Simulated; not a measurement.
**Molecular dynamics, with input and output: Li$_{8}$Cl$_{8}$**

- system: Li$_{8}$Cl$_{8}$ (2x2x4 LiCl rock-salt block)
- method: RKS PBE/def2-SVP

The geometry comes from this level: PBE0-D4/def2-SVP.

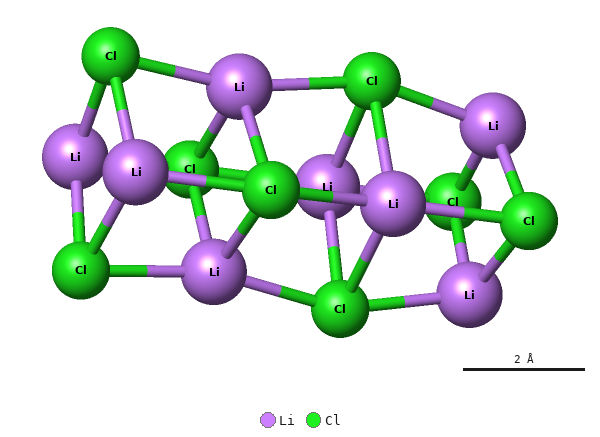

*The starting structure (ball-and-stick view, seen at a tilt). Sticks mark near contacts.*

Bond lengths as drawn: Cl–Li 2.30 to 2.47 Å.

**The input**
```yaml
crystal:
  periodic: [false, false, false]
  atoms:
    - {symbol: Li, position_ang: [-1.010146, -1.004098, -3.377149]}
    - {symbol: Cl, position_ang: [-1.356982, -1.350856, -1.126834]}
    - {symbol: Li, position_ang: [-1.102533, -1.099480, 1.201569]}
    - {symbol: Cl, position_ang: [-1.272576, -1.271084, 3.550962]}
    - {symbol: Cl, position_ang: [-1.274228, 1.275394, -3.548947]}
    - {symbol: Li, position_ang: [-1.100795, 1.103550, -1.199723]}
    - {symbol: Cl, position_ang: [-1.350036, 1.355878, 1.129284]}
    - {symbol: Li, position_ang: [-1.000686, 1.007509, 3.378968]}
    - {symbol: Cl, position_ang: [1.268319, -1.276204, -3.550471]}
    - {symbol: Li, position_ang: [1.098395, -1.103460, -1.201270]}
    - {symbol: Cl, position_ang: [1.351886, -1.355721, 1.126962]}
    - {symbol: Li, position_ang: [1.006807, -1.007084, 3.377209]}
    - {symbol: Li, position_ang: [1.004485, 1.003385, -3.379040]}
    - {symbol: Cl, position_ang: [1.354610, 1.351046, -1.129399]}
    - {symbol: Li, position_ang: [1.104446, 1.099753, 1.199435]}
    - {symbol: Cl, position_ang: [1.279024, 1.271495, 3.548443]}
basis:
  gaussian: {orbitals: def2-SVP}
hamiltonian: {xc: {name: PBE}}
md: {timestep: 2 fs, n_steps: 12, ensemble: nvt_langevin, temperature: 500, initial_velocities: maxwell_boltzmann, friction: 0.01, seed: 486}
scf: {omitted_lower_state_checks: [starts]}
```

Launch command:
```bash
dft run in.yaml --threads 4 --pin off --events-out ev --progress --plain --max-ram 6963MiB
```

**Log**
```
Functional definition: PBE
  name "PBE"
  cite "Perdew, Burke & Ernzerhof, Phys. Rev. Lett. 77, 3865 (1996) doi:10.1103/PhysRevLett.77.3865"
  parent pbe
  parameter kappa = 0.804
  parameter beta = 0.06672455060314922
  exchange = pbe_x(kappa = kappa, mu = beta*pi^2/3)
  correlation = pbe_c(beta = beta)
these checks for a lower state are left out or cut short: starts
2648 factors; their error is unknown
mean field evaluation 1: about -101765.5268 eV, gradient 4.3e1 eV
mean field evaluation 2: about -101765.2786 eV, gradient 4.6e1 eV
mean field evaluation 4: about -101770.3994 eV, gradient 1.2e0 eV
mean field evaluation 8: about -101770.1939 eV, gradient 9.4e-2 eV
mean field -101770.19394520 eV, -3739.9856451710 hartree, gradient 1.0e-5 eV, S^2 0.000000; 0 other end points of the search recorded, 0 dependent functions left out
the calculation of the forces begins
reference -101770.19406218 eV, -3739.9856494698 hartree; 80, 80 occupied and 136, 136 virtual orbitals, 2648 factors
md step     0: t =     0.00 fs  T =   468.8 K  F+E_penalty+E_count = -101770.19394520 eV  E_kin = 0.969450 eV  (23 SCF iters)
these checks for a lower state are left out or cut short: starts, cluster_reference, orbital_swaps, neighbouring_geometries, increment
2648 factors; their error is unknown
mean field evaluation 16: about -101770.3801 eV, gradient 2.4e0 eV
mean field -101770.17724962 eV, -3739.9850316198 hartree, gradient 5.5e-5 eV, S^2 0.000000; 0 other end points of the search recorded, 0 dependent functions left out
[... from here on the field's lines of each further geometry are left out, up to the last ...]
md step     1: t =     2.00 fs  T =   469.8 K  F+E_penalty+E_count = -101770.17724962 eV  E_kin = 0.971688 eV  (24 SCF iters)
md step     2: t =     4.00 fs  T =   421.1 K  F+E_penalty+E_count = -101770.13035437 eV  E_kin = 0.870958 eV  (24 SCF iters)
md step     3: t =     6.00 fs  T =   396.2 K  F+E_penalty+E_count = -101770.05840565 eV  E_kin = 0.819392 eV  (24 SCF iters)
md step     4: t =     8.00 fs  T =   362.7 K  F+E_penalty+E_count = -101769.96593001 eV  E_kin = 0.750044 eV  (23 SCF iters)
md step     5: t =    10.00 fs  T =   332.7 K  F+E_penalty+E_count = -101769.85808966 eV  E_kin = 0.687986 eV  (23 SCF iters)
md step     6: t =    12.00 fs  T =   283.0 K  F+E_penalty+E_count = -101769.74732162 eV  E_kin = 0.585246 eV  (23 SCF iters)
md step     7: t =    14.00 fs  T =   254.4 K  F+E_penalty+E_count = -101769.64891347 eV  E_kin = 0.526174 eV  (23 SCF iters)
md step     8: t =    16.00 fs  T =   227.4 K  F+E_penalty+E_count = -101769.57112343 eV  E_kin = 0.470240 eV  (23 SCF iters)
md step     9: t =    18.00 fs  T =   192.9 K  F+E_penalty+E_count = -101769.52390515 eV  E_kin = 0.398990 eV  (25 SCF iters)
md step    10: t =    20.00 fs  T =   173.6 K  F+E_penalty+E_count = -101769.50799249 eV  E_kin = 0.359023 eV  (25 SCF iters)
md step    11: t =    22.00 fs  T =   212.6 K  F+E_penalty+E_count = -101769.52505974 eV  E_kin = 0.439679 eV  (25 SCF iters)
the calculation of the forces begins
reference -101769.57428927 eV, -3739.9628732357 hartree; 80, 80 occupied and 136, 136 virtual orbitals, 2648 factors
these checks for a lower state are left out or cut short: starts
2648 factors; their error is unknown
mean field -101769.57417406 eV, -3739.9628690017 hartree, gradient 2.9e-5 eV, S^2 0.000000; 0 other end points of the search recorded, 0 dependent functions left out
the calculation of the forces begins
reference -101769.57428927 eV, -3739.9628732357 hartree; 80, 80 occupied and 136, 136 virtual orbitals, 2648 factors
md step    12: t =    24.00 fs  T =   186.3 K  F+E_penalty+E_count = -101769.57417406 eV  E_kin = 0.385250 eV  (12 SCF iters)
```

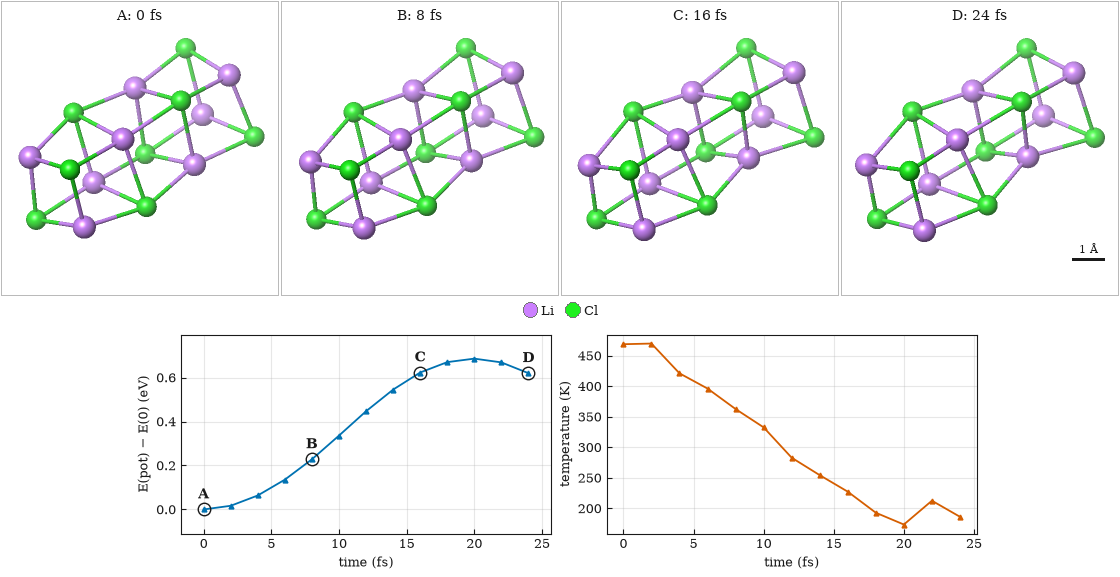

*Frames of the molecular dynamics (ball-and-stick, seen at a tilt) above the curves, on which the letters mark them.*

The trajectory kept here has 13 frames over 24 fs. The temperature starts at 469 K, ranges from 174 to 470 K and averages 219 K over the second half. The potential energy ends 0.620 eV above its first value. After an unweighted best fit of the last frame on the first, the root-mean-square displacement is 0.15 Å, and Li10 has moved furthest (0.31 Å).

```
Total energy: -101769.57428927 eV, -3739.9628732357 hartree
Atom 0 at    -1.050090    -1.046471    -3.414615 Å, force     0.104664     0.290287    -0.139513 eV/Å
Atom 1 at    -1.374072    -1.263231    -1.168453 Å, force    -0.533567    -0.366368     0.313435 eV/Å
Atom 2 at    -1.254500    -1.159739     1.275549 Å, force     0.220184     0.153008    -0.475568 eV/Å
Atom 3 at    -1.230720    -1.242291     3.538316 Å, force    -0.268796    -0.969683     0.458353 eV/Å
Atom 4 at    -1.299101     1.265067    -3.593883 Å, force     0.367475     0.036034     0.195924 eV/Å
Atom 5 at    -1.049766     1.089802    -1.052054 Å, force    -0.059275     0.174694    -0.891888 eV/Å
Atom 6 at    -1.474697     1.331260     1.072830 Å, force     0.091200     0.069170     0.982950 eV/Å
Atom 7 at    -0.945151     0.842002     3.606926 Å, force     0.005120     0.907723    -0.350557 eV/Å
Atom 8 at     1.217937    -1.331989    -3.584542 Å, force     0.099826     0.272750     0.094231 eV/Å
Atom 9 at     0.852409    -0.880387    -1.194913 Å, force     0.588190    -0.543485    -0.191204 eV/Å
Atom 10 at     1.333109    -1.354754     1.058970 Å, force    -0.103859    -0.050477     0.440326 eV/Å
Atom 11 at     1.079878    -1.106467     3.444078 Å, force     0.058865     0.045210    -0.408405 eV/Å
Atom 12 at     1.213651     1.112612    -3.429578 Å, force    -0.580912    -0.422684     0.070361 eV/Å
Atom 13 at     1.424568     1.320511    -1.105757 Å, force     0.001533     0.471217     0.068426 eV/Å
Atom 14 at     1.029462     1.105466     1.350698 Å, force    -0.007135    -0.109299    -0.525060 eV/Å
Atom 15 at     1.323489     1.209875     3.585912 Å, force     0.016487     0.041903     0.358188 eV/Å
Dipole moment:     0.001061    -0.008567     0.669067 e Å
Checks for a lower state left out: starts
```

**Trajectory as extended XYZ (Å, eV, eV/Å), 6 of the 13 frames kept, from step=0 to step=12**
```
16
Properties=species:S:1:pos:R:3:forces:R:3 step=0 time_fs=0.0 energy=-101770.19395 temperature=468.8
Li   -1.0101   -1.0041   -3.3771    0.0000   0.0000  -0.0067
Cl   -1.3570   -1.3509   -1.1268   -0.1034  -0.1032   0.0000
Li   -1.1025   -1.0995    1.2016   -0.0005  -0.0005   0.0052
Cl   -1.2726   -1.2711    3.5510   -0.0834  -0.0831   0.0803
Cl   -1.2742    1.2754   -3.5489   -0.0833   0.0836  -0.0800
Li   -1.1008    1.1036   -1.1997   -0.0005   0.0005  -0.0052
Cl   -1.3500    1.3559    1.1293   -0.1032   0.1035   0.0001
Li   -1.0007    1.0075    3.3790    0.0000  -0.0001   0.0067
Cl    1.2683   -1.2762   -3.5505    0.0831  -0.0835  -0.0804
Li    1.0984   -1.1035   -1.2013    0.0005  -0.0006  -0.0053
Cl    1.3519   -1.3557    1.1270    0.1032  -0.1034   0.0001
Li    1.0068   -1.0071    3.3772   -0.0001   0.0000   0.0068
Li    1.0045    1.0034   -3.3790   -0.0001  -0.0001  -0.0068
Cl    1.3546    1.3510   -1.1294    0.1036   0.1031  -0.0002
Li    1.1044    1.0998    1.1994    0.0006   0.0005   0.0052
Cl    1.2790    1.2715    3.5484    0.0835   0.0833   0.0802
16
Properties=species:S:1:pos:R:3:forces:R:3 step=2 time_fs=4.0 energy=-101770.13035 temperature=421.1
Li   -1.0214   -1.0338   -3.3836    0.0391   0.1611  -0.0377
Cl   -1.3574   -1.3373   -1.1392   -0.1610  -0.1538   0.1418
Li   -1.1332   -1.0918    1.2345    0.0511  -0.0171  -0.1916
Cl   -1.2665   -1.2618    3.5482   -0.0789  -0.2865   0.2063
Cl   -1.2786    1.2771   -3.5566    0.0866   0.0120   0.0286
Li   -1.0697    1.0857   -1.1470   -0.0482   0.0372  -0.3178
Cl   -1.3665    1.3498    1.1109   -0.0469   0.1060   0.3379
Li   -0.9616    0.9440    3.4142   -0.1357   0.2700  -0.1360
Cl    1.2581   -1.2829   -3.5480    0.1110   0.0128  -0.0602
Li    1.0532   -1.0408   -1.1898    0.0719  -0.1179  -0.0920
Cl    1.3434   -1.3502    1.1102    0.0710  -0.0745   0.1926
Li    1.0357   -1.0055    3.4028   -0.0075  -0.0986  -0.1275
Li    1.0640    1.0460   -3.4142   -0.2256  -0.1440   0.0656
Cl    1.3606    1.3425   -1.1189    0.1307   0.1946  -0.0011
Li    1.1101    1.1172    1.2461   -0.0204  -0.0400  -0.1874
Cl    1.2843    1.2610    3.5578    0.1628   0.1388   0.1785
16
Properties=species:S:1:pos:R:3:forces:R:3 step=5 time_fs=10.0 energy=-101769.85809 temperature=332.7
Li   -1.0428   -1.0630   -3.3903    0.1129   0.3193  -0.0969
Cl   -1.3551   -1.3160   -1.1553   -0.2796  -0.2320   0.3124
Li   -1.1792   -1.0983    1.2705    0.1287   0.0054  -0.3960
Cl   -1.2612   -1.2513    3.5530   -0.0849  -0.6216   0.3454
Cl   -1.2853    1.2761   -3.5680    0.2540  -0.0352   0.1275
Li   -1.0478    1.0709   -1.0671   -0.0508   0.0775  -0.7844
Cl   -1.3966    1.3480    1.0881    0.0076   0.0976   0.8250
Li   -0.9095    0.8671    3.4767   -0.2868   0.6757  -0.2682
Cl    1.2435   -1.2957   -3.5523    0.1231   0.1371  -0.0215
Li    0.9884   -0.9548   -1.1828    0.2008  -0.3263  -0.1889
Cl    1.3360   -1.3455    1.0881    0.0117  -0.0350   0.4235
Li    1.0722   -1.0121    3.4439   -0.0162  -0.1990  -0.3063
Li    1.1441    1.0979   -3.4517   -0.4741  -0.3219   0.1472
Cl    1.3749    1.3322   -1.1092    0.1399   0.3630   0.0292
Li    1.1116    1.1351    1.3186   -0.0486  -0.0956  -0.5258
Cl    1.2952    1.2489    3.5661    0.2624   0.1908   0.3777
16
Properties=species:S:1:pos:R:3:forces:R:3 step=7 time_fs=14.0 energy=-101769.64891 temperature=254.4
Li   -1.0569   -1.0727   -3.3927    0.1510   0.3747  -0.1376
Cl   -1.3595   -1.2990   -1.1605   -0.3702  -0.2922   0.3776
Li   -1.2056   -1.1147    1.2864    0.1676   0.0454  -0.4922
Cl   -1.2572   -1.2486    3.5526   -0.1323  -0.8851   0.4180
Cl   -1.2878    1.2749   -3.5758    0.3097  -0.0498   0.1671
Li   -1.0439    1.0649   -1.0282   -0.0286   0.1126  -1.0406
Cl   -1.4200    1.3462    1.0751    0.0161   0.0936   1.0905
Li   -0.8990    0.8241    3.5224   -0.2614   0.9525  -0.3056
Cl    1.2321   -1.3069   -3.5605    0.1107   0.1879   0.0283
Li    0.9383   -0.9116   -1.1737    0.3210  -0.4484  -0.2538
Cl    1.3349   -1.3474    1.0760   -0.0336  -0.0230   0.5139
Li    1.0854   -1.0370    3.4588    0.0007  -0.1591  -0.3839
Li    1.1807    1.1095   -3.4581   -0.5633  -0.3821   0.1575
Cl    1.3893    1.3282   -1.1066    0.1141   0.4459   0.0583
Li    1.0930    1.1444    1.3512   -0.0477  -0.1219  -0.6741
Cl    1.3003    1.2410    3.5690    0.2463   0.1491   0.4767
16
Properties=species:S:1:pos:R:3:forces:R:3 step=10 time_fs=20.0 energy=-101769.50799 temperature=173.6
Li   -1.0630   -1.0700   -3.3990    0.1582   0.3771  -0.1844
Cl   -1.3704   -1.2743   -1.1671   -0.5010  -0.3689   0.3942
Li   -1.2414   -1.1473    1.2829    0.2103   0.1138  -0.5003
Cl   -1.2422   -1.2460    3.5438   -0.2069  -1.0332   0.4503
Cl   -1.2953    1.2701   -3.5858    0.3540  -0.0350   0.2013
Li   -1.0446    1.0690   -1.0135   -0.0251   0.1744  -1.1408
Cl   -1.4534    1.3399    1.0676    0.0366   0.0853   1.1939
Li   -0.9197    0.8161    3.5784   -0.1035   1.0445  -0.3245
Cl    1.2213   -1.3224   -3.5778    0.0815   0.2409   0.0910
Li    0.8709   -0.8765   -1.1783    0.5254  -0.5524  -0.2593
Cl    1.3343   -1.3510    1.0617   -0.0886  -0.0309   0.5074
Li    1.0922   -1.0765    3.4548    0.0195  -0.0546  -0.4214
Li    1.2065    1.1118   -3.4442   -0.6036  -0.4172   0.1056
Cl    1.4120    1.3230   -1.1090    0.0486   0.4930   0.0976
Li    1.0528    1.1279    1.3660   -0.0201  -0.1214  -0.6701
Cl    1.3149    1.2227    3.5787    0.1145   0.0847   0.4595
16
Properties=species:S:1:pos:R:3:forces:R:3 step=12 time_fs=24.0 energy=-101769.57417 temperature=186.3
Li   -1.0501   -1.0465   -3.4146    0.1047   0.2903  -0.1395
Cl   -1.3741   -1.2632   -1.1685   -0.5336  -0.3664   0.3134
Li   -1.2545   -1.1597    1.2755    0.2202   0.1530  -0.4756
Cl   -1.2307   -1.2423    3.5383   -0.2688  -0.9697   0.4584
Cl   -1.2991    1.2651   -3.5939    0.3675   0.0360   0.1959
Li   -1.0498    1.0898   -1.0521   -0.0593   0.1747  -0.8919
Cl   -1.4747    1.3313    1.0728    0.0912   0.0692   0.9829
Li   -0.9452    0.8420    3.6069    0.0051   0.9077  -0.3506
Cl    1.2179   -1.3320   -3.5845    0.0998   0.2727   0.0942
Li    0.8524   -0.8804   -1.1949    0.5882  -0.5435  -0.1912
Cl    1.3331   -1.3548    1.0590   -0.1039  -0.0505   0.4403
Li    1.0799   -1.1065    3.4441    0.0589   0.0452  -0.4084
Li    1.2137    1.1126   -3.4296   -0.5809  -0.4227   0.0704
Cl    1.4246    1.3205   -1.1058    0.0015   0.4712   0.0684
Li    1.0295    1.1055    1.3507   -0.0071  -0.1093  -0.5251
Cl    1.3235    1.2099    3.5859    0.0165   0.0419   0.3582
```

**Results in brief**

| quantity | value |
| --- | --- |
| outcome | finished |
| mean temperature over the second half | 219 K |
| trajectory | 12 steps, 24 fs |
| ensemble | nvt_langevin |
| temperature in the input | 500 K |
| time step | 2 fs |
| potential energy (last step) | −101769.5743 eV |
| SCF solution under orbital rotations (last step) | stable |
| largest force (length of the vector) (last step) | 1.106 eV/Å |
| dipole moment (last step) | 3.21 D |
| hardware | 4 threads of Arm Neoverse V2, 23 GiB of memory available, shared host |
| wall time | 82 s (CPU time 5.3 min) |
| peak memory | 0.68 GiB |

**Remarks**

So short a trajectory is not equilibrated. The logged temperature at the start can lie below the typed one, since it is counted over all degrees of freedom. The temperature stays far from the 500 K of the thermostat over the second half: the run isn't equilibrated.
